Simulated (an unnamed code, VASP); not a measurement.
## FeSb2: VASP beside the unnamed code

Wanted: the spread between two codes on one cell, functional and k mesh. The cell comes out of the VASP series on this material, whose earlier steps may have relaxed, scaled or displaced it; both programs get it as it stands.

Main program and level: unnamed code; plane waves, with VASP 6.6.1 beside it; relaxation of cell and atoms at LDA, DFT+U.

**1. Set-up**

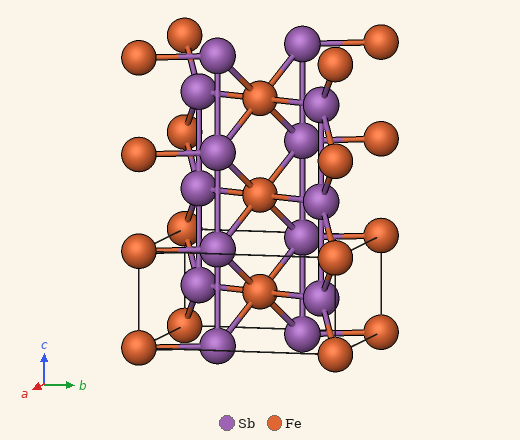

The cell as given, slightly off an axis (antimony purple, iron orange). 1×1×3 cells are drawn. Some periodic images of atoms are drawn too.

Coordinates:

```xyz
6
Lattice="5.6733 0.0000 0.0000 0.0000 6.4455 0.0000 0.0000 0.0000 3.0933" Properties=species:S:1:pos:R:3 pbc="T T T"
Sb    1.7484    0.9310    1.5467
Sb    3.9249    5.5145    1.5467
Sb    4.5851    2.2917    0.0000
Sb    1.0882    4.1538    0.0000
Fe    2.8367    3.2228    1.5467
Fe    0.0000    0.0000    0.0000
```

**2. VASP: relaxation of cell and atoms, LDA, DFT+U**

The relaxed volume is the usual yardstick between codes: its relative difference is about their pressure difference at one cell divided by the bulk modulus.

Lines of VASP's logs that name or quote its potential files are left out.

File INCAR:

```
SYSTEM = FeSb2
PREC = Accurate
ENCUT = 450
EDIFF = 1E-07
NELM = 100
ISMEAR = 1
SIGMA = 0.15
LREAL = .FALSE.
ALGO = Normal
GGA = CA
NBANDS = 24
LDAU = .TRUE.
LDAUTYPE = 2
LDAUL = -1 2
LDAUU = 0 5.3
LDAUJ = 0 0
LDAUPRINT = 1
LASPH = .TRUE.
LMAXMIX = 4
LORBIT = 11
LWAVE = .FALSE.
LCHARG = .FALSE.
KPAR = 4
IBRION = 2
NSW = 50
ISIF = 3
EDIFFG = -0.002
```

File POSCAR:

```
FeSb2
1.0
    5.6733059400      0.0000000000      0.0000000000
    0.0000000000      6.4455448516      0.0000000000
    0.0000000000      0.0000000000      3.0933313447
Sb Fe
4 2
Direct
    0.3081826041      0.1444460245      0.5000000000
    0.6918173959      0.8555539755      0.5000000000
    0.8081826041      0.3555539755      0.0000000000
    0.1918173959      0.6444460245      0.0000000000
    0.5000000000      0.5000000000      0.5000000000
    0.0000000000      0.0000000000      0.0000000000
```

File KPOINTS:

```
Automatic mesh
0
Gamma
6 6 12
0 0 0
```

PAW data sets: Sb and Fe (LDA family, release 64).

Started as:

```sh
$ mpirun -np 4 vasp_std
```

Numbers of over 12 decimals in the logs are rounded to 6 here.

Output:

```text
[banner, memory and clock lines left out]
running    4 mpi-ranks, on    1 nodes
 distrk:  each k-point on    1 cores,    4 groups
 distr:  one band on    1 cores,    1 groups

 POSCAR found type information on POSCAR SbFe
 POSCAR found :  2 types and       6 ions
 LDA part: xc-table for (Slater(with rela. corr.)+CA(PZ))
 , standard interpolation
 POSCAR, INCAR and KPOINTS ok, starting setup
 FFT: planning ... GRIDC
 FFT: planning ... GRID_SOFT
 FFT: planning ... GRID
 WAVECAR not read
 entering main loop
       N       E                     dE             d eps       ncg     rms          rms(c)
DAV:   1     0.238235114394E+03    0.23824E+03   -0.12549E+04  5376   0.123E+03
DAV:   2    -0.945777692286E+01   -0.24769E+03   -0.23990E+03  5392   0.300E+02
DAV:   3    -0.277828776818E+02   -0.18325E+02   -0.17565E+02  7264   0.943E+01
DAV:   4    -0.284141403041E+02   -0.63126E+00   -0.62962E+00  6240   0.185E+01
DAV:   5    -0.284423235483E+02   -0.28183E-01   -0.28173E-01  7848   0.380E+00    0.143E+01
DAV:   6    -0.302437114188E+02   -0.18014E+01   -0.19375E+01  7400   0.652E+01    0.160E+01
DAV:   7    -0.278673781507E+02    0.23763E+01   -0.21320E+01  7688   0.659E+01    0.887E+00
DAV:   8    -0.278749545356E+02   -0.75764E-02   -0.20028E+00  8088   0.145E+01    0.303E+00
DAV:   9    -0.278682795358E+02    0.66750E-02   -0.24432E-01  8248   0.584E+00    0.164E+00
DAV:  10    -0.279598641881E+02   -0.91585E-01   -0.12991E-01  9296   0.412E+00    0.736E-01
DAV:  11    -0.280076810411E+02   -0.47817E-01   -0.10486E-01  9088   0.347E+00    0.417E-01
DAV:  12    -0.280111822660E+02   -0.35012E-02   -0.10764E-02  6688   0.948E-01    0.217E-01
DAV:  13    -0.280124755564E+02   -0.12933E-02   -0.33888E-03  8944   0.546E-01    0.738E-02
DAV:  14    -0.280125275706E+02   -0.52014E-04   -0.32389E-04  5936   0.163E-01    0.356E-02
DAV:  15    -0.280125578867E+02   -0.30316E-04   -0.18458E-04  8968   0.156E-01    0.116E-02
DAV:  16    -0.280125632145E+02   -0.53278E-05   -0.19976E-05  6608   0.371E-02    0.109E-02
DAV:  17    -0.280125669838E+02   -0.37694E-05   -0.10581E-05  8632   0.290E-02    0.546E-03
DAV:  18    -0.280125676453E+02   -0.66147E-06   -0.42057E-06  8504   0.245E-02    0.215E-03
DAV:  19    -0.280125678397E+02   -0.19441E-06   -0.11892E-06  6128   0.984E-03    0.197E-03
DAV:  20    -0.280125678563E+02   -0.16546E-07   -0.13298E-07  3896   0.341E-03
   1 F= -.28012568E+02 E0= -.28012652E+02  d E =-.280126E+02
 curvature:   0.00 expect dE= 0.000E+00 dE for cont linesearch  0.000E+00
 trial: gam= 0.00000 g(F)=  0.604E-07 g(S)=  0.664E-05 ort = 0.000E+00 (trialstep = 0.100E+01)
 search vector abs. value=  0.670E-05
 bond charge predicted
       N       E                     dE             d eps       ncg     rms          rms(c)
DAV:   1    -0.280126107110E+02   -0.42871E-04   -0.76517E-04  5576   0.397E-01    0.640E-02
DAV:   2    -0.280127323251E+02   -0.12161E-03   -0.13886E-03  7664   0.605E-01    0.113E-01
DAV:   3    -0.280125678630E+02    0.16446E-03   -0.73103E-04  7600   0.446E-01    0.132E-02
DAV:   4    -0.280125678844E+02   -0.21410E-07   -0.28810E-05  5640   0.280E-02    0.787E-03
DAV:   5    -0.280125672555E+02    0.62888E-06   -0.24531E-06  7552   0.242E-02    0.371E-03
DAV:   6    -0.280125672726E+02   -0.17104E-07   -0.16244E-07  3456   0.483E-03
   2 F= -.28012567E+02 E0= -.28012651E+02  d E =0.583659E-06
 trial-energy change:    0.000001  1 .order   -0.000003   -0.000007    0.000001
 step:   0.8697(harm=  0.8697)  dis= 0.00002  next Energy=   -28.012571 (dE=-0.292E-05)
 reached required accuracy - stopping structural energy minimisation
```

From OUTCAR (step 2):

```text
ion  position               nearest neighbor table
   1  0.308  0.144  0.500-   6 2.51   6 2.51   5 2.54   2 2.86   3 3.51   3 3.51   3 3.51   3 3.51
                             4 3.64   4 3.64   4 3.64   4 3.64
   2  0.692  0.856  0.500-   6 2.51   6 2.51   5 2.54   1 2.86   4 3.51   4 3.51   4 3.51   4 3.51
                             3 3.64   3 3.64   3 3.64   3 3.64
   3  0.808  0.356  0.000-   5 2.51   5 2.51   6 2.54   4 2.86   1 3.51   1 3.51   1 3.51   1 3.51
                             2 3.64   2 3.64   2 3.64   2 3.64
   4  0.192  0.644  0.000-   5 2.51   5 2.51   6 2.54   3 2.86   2 3.51   2 3.51   2 3.51   2 3.51
                             1 3.64   1 3.64   1 3.64   1 3.64
   5  0.500  0.500  0.500-   3 2.51   4 2.51   3 2.51   4 2.51   1 2.54   2 2.54
   6  0.000  0.000  0.000-   1 2.51   2 2.51   1 2.51   2 2.51   3 2.54   4 2.54

  LATTYP: Found a simple orthorhombic cell.
 ALAT       =     3.0933313447
 B/A-ratio  =     1.8340440476
 C/A-ratio  =     2.0836904080

 Subroutine GETGRP returns: Found  8 space group operations
 (whereof  4 operations were pure point group operations)

The static configuration has the point symmetry C_2h.
 The point group associated with its full space group is D_2h.

 Found    112 irreducible k-points:

   k-points           NKPTS =    112   k-points in BZ     NKDIM =    112   number of bands    NBANDS=     24

   dimension x,y,z NGX =    40 NGY =   48 NGZ =   24
   dimension x,y,z NGXF=    80 NGYF=   96 NGZF=   48

   ENCUT  =  450.0 eV  33.07 Ry    5.75 a.u.   9.81 11.15  5.35*2*pi/ulx,y,z

   NELECT =      36.0000    total number of electrons

 k-points in reciprocal lattice and weights: Automatic mesh
   0.00000000  0.00000000  0.00000000       0.002
   0.16666667  0.00000000  0.00000000       0.005
   0.33333333  0.00000000  0.00000000       0.005
   0.50000000  0.00000000  0.00000000       0.002
   0.00000000  0.16666667  0.00000000       0.005
   0.16666667  0.16666667  0.00000000       0.009
   0.33333333  0.16666667  0.00000000       0.009
   0.50000000  0.16666667  0.00000000       0.005
   0.00000000  0.33333333  0.00000000       0.005
[...]
0.33333333  0.50000000  0.50000000       0.005
   0.50000000  0.50000000  0.50000000       0.002

atom =   5  type =  2  l = 2

 onsite density matrix

spin component  1

  0.6406  0.0000  0.0573  0.0000  0.1471
  0.0000  0.8384  0.0000  0.0730  0.0000
  0.0573  0.0000  0.3834  0.0000 -0.0203
  0.0000  0.0730  0.0000  0.7415  0.0000
  0.1471  0.0000 -0.0203  0.0000  0.7620

spin component  2

 occupancies and eigenvectors

  o =  0.3635  v = -0.2762 -0.0000  0.9493  0.0000  0.1503  0.0000  0.0000  0.0000  0.0000  0.0000      0.0000  0.0000  0.0000  0.0000  0.0000  0.0000  0.0000  0.0000  0.0000  0.0000
  o =  0.3635  v =  0.0000  0.0000  0.0000  0.0000  0.0000 -0.2762 -0.0000  0.9493  0.0000  0.1503      0.0000  0.0000  0.0000  0.0000  0.0000  0.0000  0.0000  0.0000  0.0000  0.0000
  o =  0.5615  v =  0.0000  0.0000  0.0000  0.0000  0.0000  0.7805  0.0000  0.3128 -0.0000 -0.5413      0.0000  0.0000  0.0000  0.0000  0.0000  0.0000  0.0000  0.0000  0.0000  0.0000
  o =  0.5615  v =  0.7805  0.0000  0.3128 -0.0000 -0.5413  0.0000  0.0000  0.0000  0.0000  0.0000      0.0000  0.0000  0.0000  0.0000  0.0000  0.0000  0.0000  0.0000  0.0000  0.0000
  o =  0.7024  v = -0.0000  0.4728  0.0000 -0.8812 -0.0000  0.0000  0.0000  0.0000  0.0000  0.0000      0.0000  0.0000  0.0000  0.0000  0.0000  0.0000  0.0000  0.0000  0.0000  0.0000
  o =  0.7024  v =  0.0000  0.0000  0.0000  0.0000  0.0000 -0.0000  0.4728  0.0000 -0.8812 -0.0000      0.0000  0.0000  0.0000  0.0000  0.0000  0.0000  0.0000  0.0000  0.0000  0.0000
  o =  0.8609  v =  0.0000  0.0000  0.0000  0.0000  0.0000 -0.5608  0.0000 -0.0322  0.0000 -0.8273      0.0000  0.0000  0.0000  0.0000  0.0000  0.0000  0.0000  0.0000  0.0000  0.0000
  o =  0.8609  v = -0.5608  0.0000 -0.0322  0.0000 -0.8273  0.0000  0.0000  0.0000  0.0000  0.0000      0.0000  0.0000  0.0000  0.0000  0.0000  0.0000  0.0000  0.0000  0.0000  0.0000
  o =  0.8775  v =  0.0000  0.0000  0.0000  0.0000  0.0000  0.0000  0.8812  0.0000  0.4728  0.0000      0.0000  0.0000  0.0000  0.0000  0.0000  0.0000  0.0000  0.0000  0.0000  0.0000
  o =  0.8775  v =  0.0000  0.8812  0.0000  0.4728  0.0000  0.0000  0.0000  0.0000  0.0000  0.0000      0.0000  0.0000  0.0000  0.0000  0.0000  0.0000  0.0000  0.0000  0.0000  0.0000

atom =   6  type =  2  l = 2

 onsite density matrix

spin component  1

  0.6406  0.0000 -0.0573  0.0000 -0.1471
  0.0000  0.8384  0.0000 -0.0730  0.0000
 -0.0573  0.0000  0.3834  0.0000 -0.0203
  0.0000 -0.0730  0.0000  0.7415  0.0000
 -0.1471  0.0000 -0.0203  0.0000  0.7620

spin component  2

 occupancies and eigenvectors

  o =  0.3635  v = -0.2762  0.0000 -0.9493  0.0000 -0.1503  0.0000  0.0000  0.0000  0.0000  0.0000      0.0000  0.0000  0.0000  0.0000  0.0000  0.0000  0.0000  0.0000  0.0000  0.0000
  o =  0.3635  v =  0.0000  0.0000  0.0000  0.0000  0.0000 -0.2762  0.0000 -0.9493  0.0000 -0.1503      0.0000  0.0000  0.0000  0.0000  0.0000  0.0000  0.0000  0.0000  0.0000  0.0000
  o =  0.5615  v =  0.0000  0.0000  0.0000  0.0000  0.0000 -0.7805 -0.0000  0.3128  0.0000 -0.5413      0.0000  0.0000  0.0000  0.0000  0.0000  0.0000  0.0000  0.0000  0.0000  0.0000
  o =  0.5615  v = -0.7805 -0.0000  0.3128  0.0000 -0.5413  0.0000  0.0000  0.0000  0.0000  0.0000      0.0000  0.0000  0.0000  0.0000  0.0000  0.0000  0.0000  0.0000  0.0000  0.0000
  o =  0.7024  v =  0.0000 -0.4728 -0.0000 -0.8812  0.0000  0.0000  0.0000  0.0000  0.0000  0.0000      0.0000  0.0000  0.0000  0.0000  0.0000  0.0000  0.0000  0.0000  0.0000  0.0000
  o =  0.7024  v =  0.0000  0.0000  0.0000  0.0000  0.0000  0.0000 -0.4728 -0.0000 -0.8812  0.0000      0.0000  0.0000  0.0000  0.0000  0.0000  0.0000  0.0000  0.0000  0.0000  0.0000
  o =  0.8609  v = -0.5608  0.0000  0.0322  0.0000  0.8273  0.0000  0.0000  0.0000  0.0000  0.0000      0.0000  0.0000  0.0000  0.0000  0.0000  0.0000  0.0000  0.0000  0.0000  0.0000
  o =  0.8609  v =  0.0000  0.0000  0.0000  0.0000  0.0000 -0.5608  0.0000  0.0322  0.0000  0.8273      0.0000  0.0000  0.0000  0.0000  0.0000  0.0000  0.0000  0.0000  0.0000  0.0000
  o =  0.8775  v =  0.0000  0.0000  0.0000  0.0000  0.0000  0.0000  0.8812  0.0000 -0.4728 -0.0000      0.0000  0.0000  0.0000  0.0000  0.0000  0.0000  0.0000  0.0000  0.0000  0.0000
  o =  0.8775  v =  0.0000  0.8812  0.0000 -0.4728 -0.0000  0.0000  0.0000  0.0000  0.0000  0.0000      0.0000  0.0000  0.0000  0.0000  0.0000  0.0000  0.0000  0.0000  0.0000  0.0000

 average (electrostatic) potential at core
       1 -84.0687       2 -84.0687       3 -84.0687       4 -84.0687       5 -39.5470
       6 -39.5470

 E-fermi :   9.2819

 k-point     1 :       0.0000    0.0000    0.0000
  band No.  band energies     occupation
    ...
     14       7.5286      2.00000
     15       7.7439      2.00000
     16       8.0723      2.00000
     17       8.2460      2.00000
     18       8.4880      2.00000
     19      10.4223     -0.00000
     20      11.6593     -0.00000
     21      13.0591      0.00000
     22      13.5872      0.00000
     23      13.8274      0.00000
    ...

 k-point     2 :       0.1667    0.0000    0.0000
  band No.  band energies     occupation
    ...
     14       7.5048      2.00000
     15       7.7880      2.00000
     16       8.0192      2.00000
     17       8.2586      2.00000
     18       8.6119      2.00000
     19      10.5677     -0.00000
     20      11.8661     -0.00000
     21      12.9509      0.00000
     22      13.0661      0.00000
     23      13.6452      0.00000
    ...

 k-point     3 :       0.3333    0.0000    0.0000
  band No.  band energies     occupation
    ...
     14       7.5906      2.00000
     15       7.8879      2.00000
     16       7.9017      2.00000
     17       8.3144      2.00000
     18       8.9106      2.00259
     19      11.1411     -0.00000
     20      11.8322     -0.00000
     21      12.4476      0.00000
     22      12.9653      0.00000
     23      13.5852      0.00000
    ...

 k-point     4 :       0.5000    0.0000    0.0000
  band No.  band energies     occupation
    ...
     14       7.5579      2.00000
     15       7.8257      2.00000
     16       7.8257      2.00000
     17       8.5216      2.00000
     18       8.5216      2.00000
     19      11.8526     -0.00000
     20      11.8526     -0.00000
     21      12.9143      0.00000
     22      12.9143      0.00000
     23      13.3154      0.00000
    ...

 k-point     5 :       0.0000    0.1667    0.0000
  band No.  band energies     occupation
    ...
     14       7.5037      2.00000
     15       7.7436      2.00000
     16       8.0688      2.00000
     17       8.2432      2.00000
     18       8.4951      2.00000
     19      10.5009     -0.00000
     20      11.7969     -0.00000
     21      11.8433     -0.00000
     22      13.4570      0.00000
     23      13.5907      0.00000
    ...

 k-point     6 :       0.1667    0.1667    0.0000
  band No.  band energies     occupation
    ...
     14       7.5180      2.00000
     15       7.7790      2.00000
     16       8.0329      2.00000
     17       8.2460      2.00000
     18       8.5534      2.00000
     19      10.8160     -0.00000
     20      11.8942     -0.00000
     21      11.9960     -0.00000
     22      12.5430      0.00000
     23      13.7876      0.00000
    ...

  Total        0.0066472     -0.0020866      0.0014122      0.0000000      0.0000000      0.0000000
  in kB        0.0941876     -0.0295667      0.0200098      0.0000000      0.0000000      0.0000000
  external PRESSURE =       0.0282102 kB  Pullay stress =       0.0000000 kB

  energy-cutoff  :      450.00
  volume of cell :      113.07
      direct lattice vectors                 reciprocal lattice vectors
     5.672433325  0.000000000  0.000000000     0.176291186 -0.000000000  0.000000000
     0.000000000  6.445069037  0.000000000     0.000000000  0.155157376  0.000000000
     0.000000000  0.000000000  3.092849020     0.000000000  0.000000000  0.323326484

 POSITION                                       TOTAL-FORCE (eV/Angst)
 -----------------------------------------------------------------------------------
      1.74817      0.93096      1.54642         0.000951      0.000850      0.000000
      3.92426      5.51411      1.54642        -0.000951     -0.000850      0.000000
      4.58439      2.29157      3.09285         0.000951     -0.000850      0.000000
      1.08804      4.15349      0.00000        -0.000951      0.000850      0.000000
      2.83622      3.22253      1.54642        -0.000000      0.000000      0.000000
      0.00000      0.00000      0.00000         0.000000      0.000000      0.000000
 -----------------------------------------------------------------------------------
    total drift:                                0.000000      0.000000     -0.000000

  FREE ENERGIE OF THE ION-ELECTRON SYSTEM (eV)
  ---------------------------------------------------
  free  energy   TOTEN  =       -28.0125672726 eV

  energy  without entropy=      -28.0128184164  energy(sigma->0) =      -28.01265099

 reached required accuracy - stopping structural energy minimisation

 total charge
# of ion       s       p       d       tot
------------------------------------------
    1        1.158   1.282   0.073   2.513
    2        1.158   1.282   0.073   2.513
    3        1.158   1.282   0.073   2.513
    4        1.158   1.282   0.073   2.513
    5        0.397   0.518   6.694   7.609
    6        0.397   0.518   6.694   7.609
--------------------------------------------------
tot          5.427   6.163  13.678  25.268
```

CONTCAR:

```
FeSb2
   1.00000000000000
     5.6724333249274048    0.0000000000000000    0.0000000000000000
     0.0000000000000000    6.4450690369696284    0.0000000000000000
     0.0000000000000000    0.0000000000000000    3.0928490198464780
  Sb              Fe
     4     2
Direct
     0.3081872824648897    0.1444452583076743    0.5000000000000000
     0.6918127175351103    0.8555547416923257    0.5000000000000000
     0.8081872824648897    0.3555547416923258    1.0000000000000000
     0.1918127175351103    0.6444452583076743    0.0000000000000000
     0.5000000000000000    0.5000000000000000    0.5000000000000000
     0.0000000000000000    0.0000000000000000    0.0000000000000000
```

[end of part 1 of 2]

[Lines on the potential files, build, host, timing and source positions are cut from VASP's logs without a mark.]

[Logs are printed without paths, hosts, clocks, repeated set-up lines and the standing remarks that a program may print on its own settings, such as how far it seeks lower states.]

[Hosts, paths, dates, database ids (printed as entryN), source tags and the programs' standing remarks are cut or masked in the printed files.]
